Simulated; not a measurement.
# Angle-resolved view of monolayer ZrBr, part 3 of 3

Aim: the bands that angle-resolved photoemission would see on monolayer ZrBr, and the vacuum level.

DFT, r2SCAN, plane-wave PAW, default files, scalar-relativistic (the session's first sound run).

So far. Step 2 (The crystal that the slab is cut from): At the Fermi level the DOS is 3.39 states/eV a cell, and on the broadened curves Zr 4d holds 90 % of the total there. Step 4 (Layer-resolved bands, DOS and potential): The largest force component on a free atom is 0.030 eV/Å, so the atoms are at rest for these settings too. At the Fermi level the DOS is 2.33 states/eV a cell, and on the broadened curves Zr 4d holds 90 % of the total there.

**5. With PBEsol**

This step: DFT, PBEsol, plane-wave PAW, default files, scalar-relativistic.

The run is repeated with PBEsol on the same cell, to see how much the levels hang on the functional.

input.yaml

```yaml
crystal:
  lattice:
    - [3.4543871541, 0.0, 0.0]
    - [-1.727193577, 2.9915870299, 0.0]
    - [0.0, 0.0, 21.341300547]
  atoms:
    - { symbol: Br, position: [0.3333333333, 0.6666666667, 0.6482356806] }
    - { symbol: Zr, position: [0.6666666667, 0.3333333333, 0.5576611219] }
    - { symbol: Zr, position: [0.3333333333, 0.6666666667, 0.4423388781] }
    - { symbol: Br, position: [0.6666666667, 0.3333333333, 0.3517643194] }
kpoints:
  mp_grid: { grid: [12, 12, 1] }
scf:
  occupations: { method: fermi_dirac, width: 0.05 }
  n_extra_bands: 8
hamiltonian:
  xc: pbesol
  pseudopotentials: { kind: paw }
output:
  forces: true
  write_potential: true
  volumetric_format: []
  eigenstates:
    kpoints:
      - [0.33333333, 0.33333333, 0.0]
      - [0.31666667, 0.31666667, 0.0]
      - [0.3, 0.3, 0.0]
      - [0.28333333, 0.28333333, 0.0]
      - [0.26666667, 0.26666667, 0.0]
      - [0.25, 0.25, 0.0]
      # [... 40 more points ...]
      - [0.36666667, 0.26666667, 0.0]
      - [0.35, 0.3, 0.0]
    e_range: [-8.0, 4.0]
    unfold:
      supercell_matrix: [[1, 0, 0], [0, 1, 0], [0, 0, 1]]
      layers:
        axis: 3
        edges: [0.164001, 0.425716, 0.574284, 0.574753, 0.835999]
```

The run is started by

```console
> dft run input.yaml --threads 2 --pin off --max-ram 4096MiB --backend cpu --events-out ev --progress --plain --runs-dir out
```

Numbers of over 12 decimals in the logs are rounded to 6 here.

Log:

```text
[...]
Crystal: 4 atoms, lattice volume = 220.543 Å³
Basis set: ecut = 420 eV, 4271 PW (Γ), exchange–correlation on 48×48×288 points (8 copies of the dense FFT grid, shifted against one another)
Bands: 27, of which v1, the nominal top of the filled ones, is band 19 counted from 1 (18 counted from 0)
Symmetry: 12 space group operations
[...]
k-points: 19 of 144
[...]
SCF iter   1: F=—  HF=-13734.143087 eV  |F-HF|=—  |Δ(HF+E_count)|=         —  Δρ=2.81e-3  dr2=7.45e-2  ethr=1.77e-3  ⟨swp⟩=6.9  Hψ=2792  notcnv=0  defer=9
[...]
SCF iter   7: F=-13734.139141 eV  HF=-13734.139141 eV  |F-HF|=4.32e-8  |Δ(HF+E_count)|=   5.17e-7  Δρ=3.39e-6  dr2=1.91e-8  ethr=2.63e-10  ⟨swp⟩=17.4  Hψ=4378  notcnv=0
SCF 1 converged in 7 iterations: F = -13734.139141 eV  dr2 = 1.91e-8
[...]
WARN: The input density's exchange-correlation potential varies sharply where the density is thin. Do not read a vacuum level from v_tot or v_xc, or from such a field of the output density. On a cell that repeats whose density bears no net charge and no dipole along the vacuum's axis use v_es (v_loc + v_h of the components); under efield.dipole_correction with no amplitude use v_es + v_field, which holds any external [...]
SCF converged after 7 iterations
Free energy (F): -13734.139141 eV
[...]
Internal energy: -13734.117460 eV  (E = F + TS)
E sigma→0 (E₀):  -13734.128300 eV
Entropy (-TS):   -0.021682 eV (-5.420 meV/atom)
Fermi energy:    2.186726 eV
[...]
--- Forces (eV/Å), atoms counted from 1 ---
  atom   1  Br    -0.00000000     0.00000000    -0.25858210
  atom   2  Zr    -0.00000000     0.00000000     0.14710596
  atom   3  Zr     0.00000000    -0.00000000    -0.14710596
  atom   4  Br     0.00000000    -0.00000000     0.25858210
  max |Σ_I F_I| component: 4.63e-18 eV/Å
--- Band table (eV; the first three rows and the last of 19) ---
  k-point 0: bands = [... 15 lower, -0.6096, -0.0839, 0.6287, 2.7604, 2.7604, 2.9552, 3.1591, 3.1591, ... 4 higher]
  k-point 1: bands = [... 15 lower, -0.6737, 0.0634, 0.7103, 2.5935, 2.7193, 2.7941, 3.2841, 3.3069, ... 4 higher]
  k-point 2: bands = [... 15 lower, -0.8488, 0.1670, 0.9181, 2.2279, 2.3418, 2.9451, 3.5071, 3.6279, ... 4 higher]
  k-point 18: bands = [... 15 lower, -2.4939, 0.8202, 1.4635, 1.4635, 3.0108, 3.0916, 5.2319, 5.2718, ... 4 higher]
```

Elapsed: 9.1 s, on 2 threads of Arm Neoverse V1, shared host; peak memory 0.48 GiB.

Numbers from this step:

| Property | Result |
| --- | --- |
| free energy | -13734.1391 eV |
| energy at zero smearing | -13734.1283 eV |
| smearing term TS | 0.02168 eV |
| Fermi energy | 2.187 eV |
| work function, upper face | 4.133 eV |
| work function, lower face | 4.133 eV |

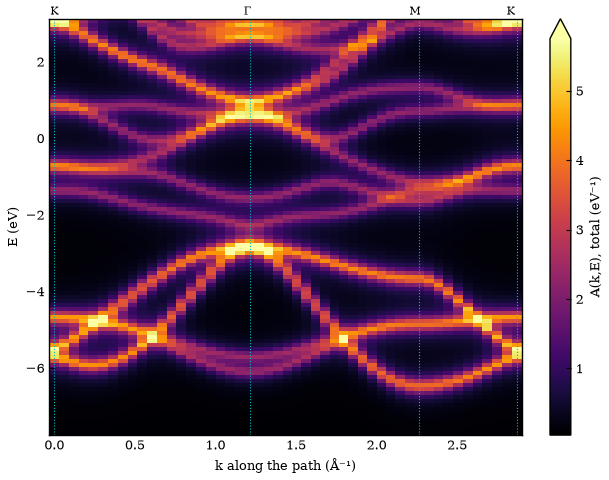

A(k,E), total over k along the path and E. Zero: Fermi level.

Peaks of A(k,E) at the labelled points: for each region the eleven nearest the zero at most, each over 6 % of that point's highest, and the highest may be left out; weight and spread sum the levels within three half widths or 0.3 eV, so near peaks share levels. Peaks of the spectral function, the first 40 of 70 rows:

| point | weight on | E (eV) | A (1/eV) | weight near the peak | rms spread of levels (eV) |
| --- | --- | --- | --- | --- | --- |
| K | total | -5.66 | 5.552 | 4 | 0.119 |
| K | total | -5.5 | 5.764 | 4 | 0.119 |
| K | total | -4.68 | 4.498 | 2 | 0 |
| K | total | -1.36 | 2.392 | 1 | 0 |
| K | total | -0.72 | 4.419 | 2 | 0 |
| K | total | 0.86 | 4.056 | 2 | 0.04 |
| K | total | 3.1 | 8.484 | 5 | 0.08 |
| K | top | -5.66 | 2.644 | 1.912 | 0.119 |
| K | top | -5.5 | 2.752 | 1.912 | 0.119 |
| K | top | -4.68 | 2.012 | 0.893 | 0 |
| K | top | -1.36 | 0.189 | 0.071 | 0 |
| K | top | -0.72 | 0.46 | 0.205 | 0 |
| K | top | 0.86 | 0.833 | 0.412 | 0.04 |
| K | top | 3.1 | 1.696 | 0.991 | 0.081 |
| K | middle | -4.68 | 0.468 | 0.21 | 0 |
| K | middle | -1.36 | 2.005 | 0.854 | 0 |
| K | middle | -0.72 | 3.484 | 1.584 | 0 |
| K | middle | 0.86 | 2.368 | 1.166 | 0.04 |
| K | middle | 3.12 | 5.073 | 2.996 | 0.079 |
| Γ | total | -6.1 | 2.414 | 2 | 0.201 |
| Γ | total | -5.7 | 2.419 | 2 | 0.201 |
| Γ | total | -2.84 | 8.203 | 4 | 0.036 |
| Γ | total | -2.28 | 2.831 | 1 | 0 |
| Γ | total | -1.56 | 2.388 | 1 | 0 |
| Γ | total | 0.6 | 5.722 | 5 | 0.178 |
| Γ | total | 0.94 | 5.666 | 5 | 0.178 |
| Γ | total | 2.68 | 5.072 | 4 | 0.165 |
| Γ | total | 2.98 | 5.037 | 4 | 0.165 |
| Γ | top | -6.1 | 0.876 | 0.776 | 0.201 |
| Γ | top | -5.7 | 0.996 | 0.776 | 0.201 |
| Γ | top | -2.84 | 3.726 | 1.844 | 0.036 |
| Γ | top | -2.3 | 0.686 | 0.181 | 0 |
| Γ | top | -1.56 | 0.479 | 0.188 | 0 |
| Γ | top | 0.76 | 0.871 | 0.755 | 0.171 |
| Γ | top | 0.94 | 0.849 | 0.755 | 0.171 |
| Γ | top | 2.68 | 1.091 | 0.935 | 0.164 |
| Γ | top | 3 | 1.267 | 0.935 | 0.164 |
| Γ | middle | -6.1 | 0.655 | 0.442 | 0.193 |
| Γ | middle | -5.72 | 0.421 | 0.442 | 0.193 |
| Γ | middle | -2.84 | 0.744 | 0.309 | 0.036 |

The planar mean, electrostatic potential oscillates, so the rows of the table below give means over windows of 1 Å about each position, cut where the curve ends. Its maxima inside the range that stand out by 2 % of the span (Å: eV): 8.4: -3.23, 10.7: 0.102, 12.9: -3.23. Its minima: 7.6: -12.9, 9.5: -15.6, 11.9: -15.6, 13.8: -12.9.

From the Fermi level. The planar mean, electrostatic potential by z; means over each step:

| z (Å) | planar mean, electrostatic potential (eV) |
| --- | --- |
| 0 | 4.13 |
| 1 | 4.13 |
| 2 | 4.13 |
| 3 | 4.13 |
| 4 | 4.13 |
| 5 | 4.10 |
| 6 | 3.48 |
| 7 | -5.89 |
| 8 | -7.99 |
| 9 | -10.6 |
| 10 | -7.85 |
| 11 | -3.29 |
| 12 | -13.3 |
| 13 | -5.81 |
| 14 | -10.0 |
| 15 | 2.14 |
| 16 | 4.05 |
| 17 | 4.13 |
| 18 | 4.13 |
| 19 | 4.13 |
| 20 | 4.13 |
| 21 | 4.13 |

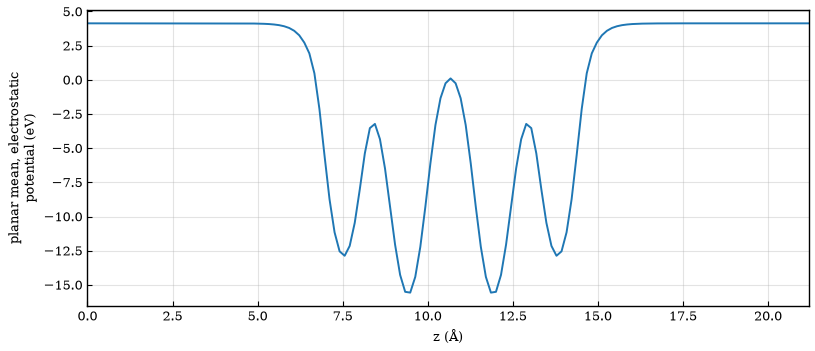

Planar mean, electrostatic potential against z.

Levels are drawn here with a half width of 0.15 eV, so heights of A(k,E) don't compare between steps with other widths.

The two runs compared:

| quantity | this run | base run | difference |
| --- | --- | --- | --- |
| work function, upper face (eV) | 4.1329 | 4.1343 | -0.00140 |
| work function, lower face (eV) | 4.1329 | 4.1343 | -0.00140 |

**6. Constant-energy maps**

This step: DFT, r2SCAN, plane-wave PAW, default files, scalar-relativistic.

Analysers record intensity over the zone at fixed energy, so the same weights are taken on a square grid of wave vectors.

input.yaml, the sections that differ from step 5:

```yaml
hamiltonian:
  xc: r2scan
  pseudopotentials: { kind: paw }
output:
  forces: true
  write_potential: true
  volumetric_format: []
  eigenstates:
    kpoints:
      - [0.2841828, -0.2620073, 0.0]
      - [0.3438342, -0.291833, 0.0]
      - [0.4034857, -0.3216587, 0.0]
      - [0.4631371, -0.3514844, 0.0]
      - [-0.4772115, -0.3813101, 0.0]
      - [-0.41756, -0.4111359, 0.0]
      # [... 163 more points ...]
      - [-0.0596514, 0.0298257, 0.0]
      - [0.0, 0.0, 0.0]
    e_range: [-3.0, 1.5]
    unfold:
      supercell_matrix: [[1, 0, 0], [0, 1, 0], [0, 0, 1]]
      layers:
        axis: 3
        edges: [0.164001, 0.425716, 0.574284, 0.574753, 0.835999]
# crystal, kpoints, scf: as in step 5
```

Log:

```text
[...]
Crystal: 4 atoms, lattice volume = 220.543 Å³
Basis set: ecut = 500 eV, 5657 PW (Γ), exchange–correlation on 108×108×640 points (64 copies of the dense FFT grid, shifted against one another)
Bands: 27, of which v1, the nominal top of the filled ones, is band 19 counted from 1 (18 counted from 0)
Symmetry: 12 space group operations
[...]
k-points: 19 of 144
[...]
SCF iter   1: F=—  HF=-13980.067248 eV  |F-HF|=—  |Δ(HF+E_count)|=         —  Δρ=5.56e-3  dr2=3.07e-1  dr2_τ=2.44e-2  ethr=1.77e-3  ⟨swp⟩=7.7  Hψ=2893  notcnv=0  defer=7
[...]
SCF iter   8: F=-13980.104051 eV  HF=-13980.104051 eV  |F-HF|=3.00e-8  |Δ(HF+E_count)|=   4.81e-7  Δρ=3.47e-6  dr2=2.62e-8  dr2_τ=1.39e-9  ethr=2.63e-10  ⟨swp⟩=18.3  Hψ=4482  notcnv=0
SCF 1 converged in 8 iterations: F = -13980.104051 eV  dr2 = 2.62e-8
[...]
SCF converged after 8 iterations
Free energy (F): -13980.104051 eV
[...]
Internal energy: -13980.083051 eV  (E = F + TS)
E sigma→0 (E₀):  -13980.093551 eV
Entropy (-TS):   -0.021000 eV (-5.250 meV/atom)
Fermi energy:    2.253338 eV
[...]
--- Forces (eV/Å), atoms counted from 1 ---
  atom   1  Br    -0.00000000     0.00000000     0.02956537
  atom   2  Zr    -0.00000000     0.00000000     0.02853455
  atom   3  Zr    -0.00000000    -0.00000000    -0.02853455
  atom   4  Br     0.00000000    -0.00000000    -0.02956537
  max |Σ_I F_I| component: 1.39e-17 eV/Å
--- Band table (eV; the first three rows and the last of 19) ---
  k-point 0: bands = [... 15 lower, -0.8852, -0.3256, 0.5466, 2.8432, 2.8432, 3.1121, 3.2593, 3.2593, ... 4 higher]
  k-point 1: bands = [... 15 lower, -0.9503, -0.1860, 0.6312, 2.6713, 2.8318, 2.8795, 3.3915, 3.4417, ... 4 higher]
  k-point 2: bands = [... 15 lower, -1.1272, -0.0753, 0.8473, 2.2751, 2.4318, 3.0348, 3.6717, 3.7547, ... 4 higher]
  k-point 18: bands = [... 15 lower, -2.8056, 0.6777, 1.3649, 1.3649, 3.1464, 3.1989, 5.5008, 5.5135, ... 4 higher]
```

The job ended after 53 s (2 threads; peak memory 1.2 GiB; 1.7 min of CPU time).

Numbers from this step:

```yaml
free_energy: -13980.1041 eV
energy_at_zero_smearing: -13980.0936 eV
smearing_term_ts: 0.02100 eV
fermi_energy: 2.253 eV
work_function_upper_face: 4.134 eV
work_function_lower_face: 4.134 eV
```

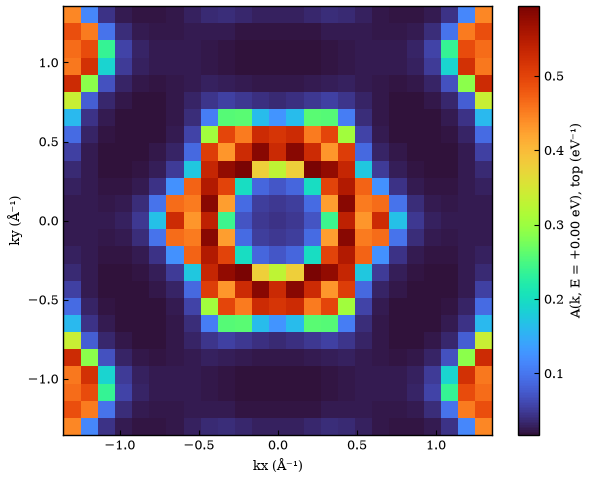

A(k, E = +0.00 eV), top over kx and ky. Zero: Fermi level; centre [0, 0, 0]; axes [1, 0, 0], [0, 1, 0].

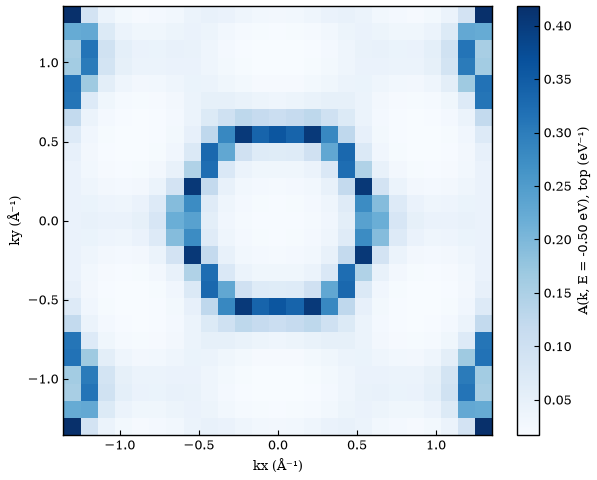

A(k, E = -0.50 eV), top over kx and ky. Zero: Fermi level; centre [0, 0, 0]; axes [1, 0, 0], [0, 1, 0].

Levels are drawn here with a half width of 0.1 eV, so heights of A(k,E) don't compare between steps with other widths.

In the map at +0.00 eV the intensity peaks 0.39 Å⁻¹ from the map's centre (the map runs past the first zone), and 24 % of the points pass 30 % of that peak; the grid step of 0.11 Å⁻¹ is coarse against sharp contours.

**7. Other settings**

This step: DFT, r2SCAN, plane-wave PAW, default files, scalar-relativistic; changed: kpoints.mp_grid.grid = [4, 4, 1], scf.mixing.algorithm = "msr1", scf.mixing.beta = 0.7.

Other settings are tried.

input.yaml, the sections that differ from step 6:

```yaml
kpoints:
  mp_grid: { grid: [4, 4, 1] }
scf:
  occupations: { method: fermi_dirac, width: 0.05 }
  n_extra_bands: 8
  mixing: { algorithm: msr1, beta: 0.7 }
output:
  forces: true
  write_potential: true
  volumetric_format: []
  dos:
    projected: true
    de: 0.05
    e_range: [-30, 12]
    method: { smearing: { sigma: 0.15, scheme: gaussian } }
# crystal, hamiltonian: as in step 6
```

Log:

```text
[...]
Crystal: 4 atoms, lattice volume = 220.543 Å³
Basis set: ecut = 500 eV, 5657 PW (Γ), exchange–correlation on 108×108×640 points (64 copies of the dense FFT grid, shifted against one another)
Bands: 27, of which v1, the nominal top of the filled ones, is band 19 counted from 1 (18 counted from 0)
Symmetry: 12 space group operations
[...]
k-points: 4 of 16
[...]
SCF iter   1: F=—  HF=-13980.013071 eV  |F-HF|=—  |Δ(HF+E_count)|=         —  Δρ=5.81e-3  dr2=2.81e-1  dr2_τ=2.53e-2  ethr=1.77e-3  ⟨swp⟩=8.0  Hψ=614  notcnv=0  defer=2
[...]
SCF iter   8: F=-13980.058728 eV  HF=-13980.058728 eV  |F-HF|=1.69e-8  |Δ(HF+E_count)|=   6.11e-7  Δρ=3.17e-6  dr2=2.50e-8  dr2_τ=2.02e-9  ethr=2.63e-10  ⟨swp⟩=17.8  Hψ=936  notcnv=0
SCF 1 converged in 8 iterations: F = -13980.058728 eV  dr2 = 2.50e-8
[...]
SCF converged after 8 iterations
Free energy (F): -13980.058728 eV
[...]
Internal energy: -13980.041424 eV  (E = F + TS)
E sigma→0 (E₀):  -13980.050076 eV
Entropy (-TS):   -0.017305 eV (-4.326 meV/atom)
Fermi energy:    2.216559 eV
[...]
--- Forces (eV/Å), atoms counted from 1 ---
  atom   1  Br    -0.00000000     0.00000000     0.00704526
  atom   2  Zr     0.00000000     0.00000000    -0.12178650
  atom   3  Zr     0.00000000    -0.00000000     0.12178650
  atom   4  Br     0.00000000    -0.00000000    -0.00704526
  max |Σ_I F_I| component: 9.54e-18 eV/Å
--- Band table (eV) ---
  k-point 0: bands = [... 15 lower, -0.8870, -0.2910, 0.5834, 2.8728, 2.8728, 3.1566, 3.2895, 3.2895, ... 4 higher]
  k-point 1: bands = [... 15 lower, -1.3561, 0.0447, 1.0240, 1.8782, 2.2966, 3.3241, 4.0832, 4.3452, ... 4 higher]
  k-point 2: bands = [... 15 lower, -1.7353, 0.5587, 0.8195, 0.9087, 3.0455, 3.6731, 5.4863, 6.0161, ... 4 higher]
  k-point 3: bands = [... 15 lower, -2.6721, 0.5718, 1.3136, 1.4242, 2.7927, 3.1647, 4.8709, 4.8974, ... 4 higher]
```

The job ended after 5.8 s (2 threads; peak memory 0.89 GiB; 11 s of CPU time).

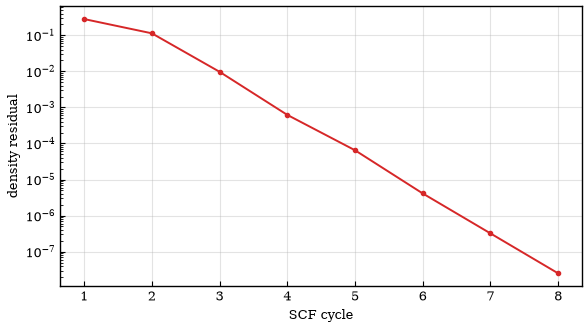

Residual by cycle in this run.

The run finished with changed settings (kpoints.mp_grid.grid = [4, 4, 1], scf.mixing.algorithm = "msr1" and scf.mixing.beta = 0.7); it serves as a test.

Side by side:

| quantity | this run | sound run | difference |
| --- | --- | --- | --- |
| free energy (eV) | -13980.06 | -13980.10 | 0.0453 |
| energy at zero smearing (eV) | -13980.05 | -13980.09 | 0.0435 |
| smearing term TS (eV) | 0.017305 | 0.021000 | -0.00370 |
| Fermi energy (eV) | 2.2166 | 2.2533 | -0.0368 |
| gap by band count (eV) | -0.57614 | -0.63367 | 0.0575 |
| share of occupied states in no projected shell (of the occupied states in the window) | 0.008 | 0.0078 | 2.0e-4 |
| DOS at the Fermi level (states/eV/cell) | 2.0751 | 2.3297 | -0.255 |
| work function, upper face (eV) | 4.1649 | 4.1343 | 0.0306 |
| work function, lower face (eV) | 4.1649 | 4.1343 | 0.0306 |

The two runs differ clearly in the gap by band count: -0.576 eV against -0.634 eV.

**8. What came out**

- work function: 4.13 eV
- Zr 4d centre of the filled part above −10 eV, from the plotted curve, layer 3: -2.11 eV

What this shows: The Fermi level of monolayer ZrBr lies 4.13 eV below the vacuum. At 1486.7 eV the valence spectrum has its highest listed peaks within 13 eV at 1.2 eV (Zr 4d), 4.1 eV (Br 4p) and 5.2 eV (Br 4p), and the deeper Zr 4p line at 28.4 eV is higher still (without the spin–orbit splitting that a measurement shows). The shell named is the one with most of the intensity, cross sections included, not always the one with most states there. In the main run, from 1486.7 eV towards hard X-rays the Br 4s share grows by 13 points, as its cross section falls more slowly with photon energy than those of the shells it gains on. With PBEsol, the work function stays within 0.02 eV. The structure comes from a computed Materials Project entry, not from a measurement. Small or evenly spaced maxima in the DOS and spectra can be ripples of the k-mesh.

[Logs are printed without paths, hosts, clocks, repeated set-up lines and the standing remarks that a program may print on its own settings, such as how far it seeks lower states.]

[Hosts, paths, dates, database ids (printed as entryN), source tags and the programs' standing remarks are cut or masked in the printed files.]

[Maps of the electrostatic potential energy from the program leave out the sawtooth potential of an applied field or a dipole correction, so their vacuum need not be flat; work functions include it.]
